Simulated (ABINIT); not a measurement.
# Excitons of Li2HN (R3m): kernels and approximations, part 3 of 3

How far does the k mesh set the exciton binding of Li2HN (R3m)?

ABINIT 10.8.3.22 (patched build); PBEsol and many-body steps on it, plane waves. Known limits of the many-body steps: not at the basis limit; coarse k mesh; bindings not settled in the k mesh.

So far. Step 12 (Empty states on the mesh, 8×8×8 mesh, 22 bands): On this mesh the gap is 2.452 eV.

**14. Window without empty bands**

Level of this step: Bethe-Salpeter equation on PBEsol with a scissors shift, plane waves, norm-conserving pseudopotentials (ABINIT).

File run.abi:

```
acell 3*1.0 Angstrom
rprim 
  1.801550854310 1.040125870694 3.032341226900
  -1.801550854310 1.040125870694 3.032341226900
  0.000000000000 -2.080251741389 3.032341226900
ntypat 3
znucl 3 1 7
natom 4
typat 1 1 2 3
xred 
  0.282210000000 0.282210000000 0.282210000000
  0.747246000000 0.747246000000 0.747246000000
  0.088517000000 0.088517000000 0.088517000000
  0.975026000000 0.975026000000 0.975026000000
pp_dirpath "pseudos"
pseudos "Li.upf, H.upf, N.upf"
ecut 36
ngkpt 4 4 4
nshiftk 1
shiftk 0 0 0
kptopt 1
chksymbreak 0
istwfk *1
occopt 1
irdwfk 1
optdriver 99
bs_calctype 1
mbpt_sciss 1.472 eV
bs_loband 5
nband 6
bs_exchange_term 1
bs_coulomb_term 11
bs_coupling 0
bs_algorithm 1
bs_freq_mesh 0 7 0.05 eV
zcut 0.15 eV
ecuteps 3.6
ecutwfn 18
inclvkb 2
irdscr 1
indata_prefix "in"
outdata_prefix "out"
tmpdata_prefix "tmp"
```

The run is started by

```sh
$ abinit run.abi > log
```

Numbers of over 12 decimals in the logs are rounded to 6 here.

The log of the run:

```text
.Version 10.8.3.22 of ABINIT. v10.8.2 released Aug 2026.

 Symmetries : space group R3 m (#160); Bravais hR (rhombohedral)
================================================================================
 Values of the parameters that define the memory need of the present run
     intxc =       0    ionmov =       0      iscf =       7    lmnmax =       4
     lnmax =       4     mgfft =      30  mpssoang =       2    mqgrid =    3001
     natom =       4  nloc_mem =       1    nspden =       1   nspinor =       1
    nsppol =       1      nsym =       6    n1xccc =    2501    ntypat =       3
    occopt =       1   xclevel =       2
-    mband =           6        mffmem =           1         mkmem =          13
       mpw =         875          nfft =       27000          nkpt =          13
================================================================================
  Rough estimation (10% accuracy) of disk space for files :
================================================================================

--------------------------------------------------------------------------------
------------- Echo of variables that govern the present computation ------------
--------------------------------------------------------------------------------
 -outvars: echo values of preprocessed input variables --------
            acell      1.8897261259E+00  1.8897261259E+00  1.8897261259E+00 Bohr

     bs_algorithm           1
     bs_freq_mesh      0.00000000E+00  2.57245255E-01  1.83746611E-03 Hartree
        bs_loband           5
      chksymbreak           0
             ecut      1.80000000E+01 Hartree
          ecuteps      3.60000000E+00 Hartree
          ecutwfn      1.80000000E+01 Hartree
-          fftalg         112
           irdscr           1
[...]
pspatm: atomic psp has been read  and splines computed

- H Generated using ONCVPSP code by D. R. Hamann
-  1.00000   1.00000  180301                  znucl, zion, pspdat
12 -116133 1 -1 1180                          pspcod,pspxc,lmax,lloc,mmax
     nproj     2     1
  pspatm : epsatm=    0.35585368
         --- l  ekb(1:nproj) -->
[...]
1   -0.494138
 pspatm: atomic psp has been read  and splines computed

- N Generated using ONCVPSP code by D. R. Hamann
-  7.00000   5.00000  180301                  znucl, zion, pspdat
12 -116133 1 -1 1058                          pspcod,pspxc,lmax,lloc,mmax
     nproj     2     2
  pspatm : epsatm=    5.26508482
         --- l  ekb(1:nproj) -->
             0    7.464189    0.625868
             1   -4.309714   -1.012941
 pspatm: atomic psp has been read  and splines computed

   1.30061274E+02                                ecore*ucvol(ha*bohr**3)
--------------------------------------------------------------------------------

 ==== K-mesh for the wavefunctions ====
 Number of points in the irreducible wedge :    13
 Reduced coordinates and weights :

     1)     0.00000000E+00  0.00000000E+00  0.00000000E+00       0.01563
     2)     2.50000000E-01  0.00000000E+00  0.00000000E+00       0.09375
     3)     5.00000000E-01  0.00000000E+00  0.00000000E+00       0.04688
[...]
Together with  6 symmetry operations and time-reversal symmetry
 yields    64 points in the full Brillouin Zone.

 ==== Q-mesh for the screening function ====
 Number of points in the irreducible wedge :    13
 Reduced coordinates and weights :

[...]
12)    -2.50000000E-01  5.00000000E-01  2.50000000E-01       0.09375
    13)     5.00000000E-01  5.00000000E-01  5.00000000E-01       0.01563

 Together with  6 symmetry operations and time-reversal symmetry
 yields    64 points in the full Brillouin Zone.

--- !ERROR
message: |
    BSp%nbnds cannot be smaller than homo
    while BSp%nbnds = 6 and Dtset%nelect =    12.00

--- from the log ---
BSp%nbnds cannot be smaller than homo
    while BSp%nbnds = 6 and Dtset%nelect =    12.00
```

The run stopped with an error.

The program's words: BSp%nbnds cannot be smaller than homo while BSp%nbnds = 6 and Dtset%nelect =    12.00

The fault put into this input: window without empty bands.

**15. The runs together**

| run | mesh | transitions | broadening (eV) | direct gap (eV) | lowest state (eV) | binding (eV) | mesh cell's term (eV) | tallest peak (eV) | height |
| --- | --- | --- | --- | --- | --- | --- | --- | --- | --- |
| excitons | 4×4×4 | 384 | 0.15 | 3.880 | 3.000 | 0.880 | 0.865 | 4.30 | 4.93 |
| triplet (no exchange term) | 4×4×4 | 256 | 0.15 | 3.880 | 2.948 | 0.932 | 0.865 | - | - |
| beyond Tamm-Dancoff | 4×4×4 | 256 | 0.15 | 3.880 | 3.000 | 0.880 | 0.865 | 4.30 | 4.71 |
| RPA with local fields (no direct term) | 4×4×4 | 384 | 0.15 | 3.880 | - | - | - | 6.70 | 4.76 |
| model screening | 4×4×4 | 384 | 0.15 | 3.880 | - | - | 0.865 | 5.80 | 4.82 |
| denser, shifted k mesh (6×6×6) | 6×6×6 | 1296 | 0.15 | 3.957 | - | - | 0.577 | 5.10 | 5.85 |
| denser, shifted k mesh (8×8×8) | 8×8×8 | 3072 | 0.15 | 3.924 | - | - | 0.433 | 5.20 | 6.29 |

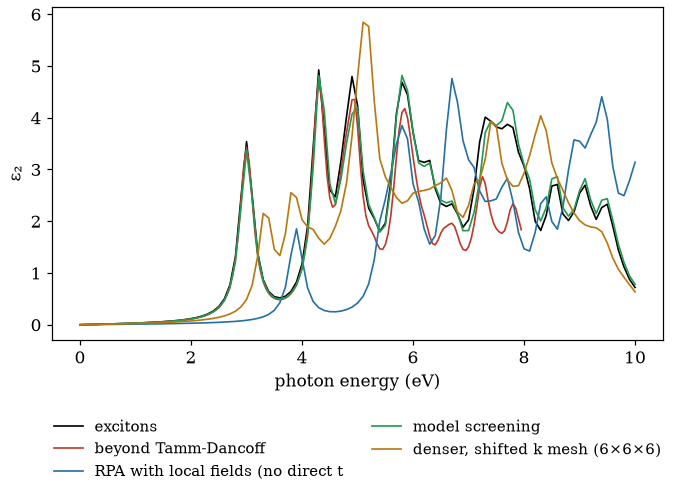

The spectra of the runs.

**16. Results**

```yaml
excitons: lowest state 3.000 eV (not settled in the k mesh)
triplet_no_exchange_term: lowest state 2.948 eV (not settled in the k mesh)
beyond_tamm_dancoff: lowest state 3.000 eV (not settled in the k mesh)
rpa_with_local_fields_no_direct_term: tallest peak 6.7 eV
model_screening: tallest peak 5.8 eV
denser_shifted_k_mesh_6x6x6: tallest peak 5.1 eV
denser_shifted_k_mesh_8x8x8: tallest peak 5.2 eV
```

What this shows: On the 4×4×4 mesh the lowest exciton lies at 3.000 eV, 0.880 eV below the direct gap; one cell of the mesh carries a screened Coulomb term of 0.87 eV by a cubic estimate, rough for this lattice, so this binding is not shown settled. Triplet (no exchange term), against «excitons (4×4×4)»: the lowest state moves by −0.053 eV (keys changed: bs_loband, bs_exchange_term and bs_freq_mesh). Triplets are dark. Beyond Tamm-Dancoff, against «excitons (4×4×4)»: the lowest state stays within 0.01 eV (keys changed: bs_loband, bs_coupling and bs_freq_mesh). RPA with local fields (no direct term), against «excitons (4×4×4)»: the tallest peak goes from 4.30 eV to 6.70 eV (keys changed: bs_coulomb_term, bs_algorithm, bs_haydock_niter and bs_haydock_tol). Model screening, against «excitons (4×4×4)»: the tallest peak goes from 4.30 eV to 5.80 eV (keys changed: bs_coulomb_term, bs_algorithm, irdscr, mdf_epsinf, irdden, bs_haydock_niter and bs_haydock_tol). Denser, shifted k mesh (6×6×6), against «model screening (4×4×4)»: the tallest peak goes from 5.80 eV to 5.10 eV (keys changed: ngkpt, shiftk, kptopt and ecuteps). Denser, shifted k mesh (8×8×8), against «denser, shifted k mesh (6×6×6)»: the tallest peak goes from 5.10 eV to 5.20 eV (keys changed: ngkpt). For «beyond Tamm-Dancoff» the program prints the energy to 0.01 eV alone, so further digits and smaller shifts mean nothing. A rigid shift treats all transitions alike. In the G0W0 table the openings from the upper filled bands to the empty bands at the same k run from +1.47 to +1.83 eV (median +1.65), where the shift is +1.47 eV, so peaks stand off by such differences. Lines within a few meV of each other can be one level split by numerical noise, or distinct levels. Screening is static and electronic alone, and only transitions inside the band window count. The 4×4×4 mesh is coarse for this cell, which bears on the long-range parts of exchange and screening.

[Paths, hosts, dates, memory and timing lines, banners, echoed tables and standing remarks are left out of the program output.]

[Logs are printed without paths, hosts, clocks, repeated set-up lines and the standing remarks that a program may print on its own settings, such as how far it seeks lower states.]

[Runs of the session that timed out or met a known fault of the program may be left out.]

[Hosts, paths, dates, database ids (printed as entryN), source tags and the programs' standing remarks are cut or masked in the printed files.]

[G0W0 gaps are taken among the corrected bands and points alone; a level outside them can change the order at an edge.]

[Where the unnamed code stands beside ABINIT at settings called matched, ABINIT's density can come from a denser mesh and the files from another edition; pairs whose starting gaps differed by over 0.03 eV were left out, so agreement reads better than it is.]
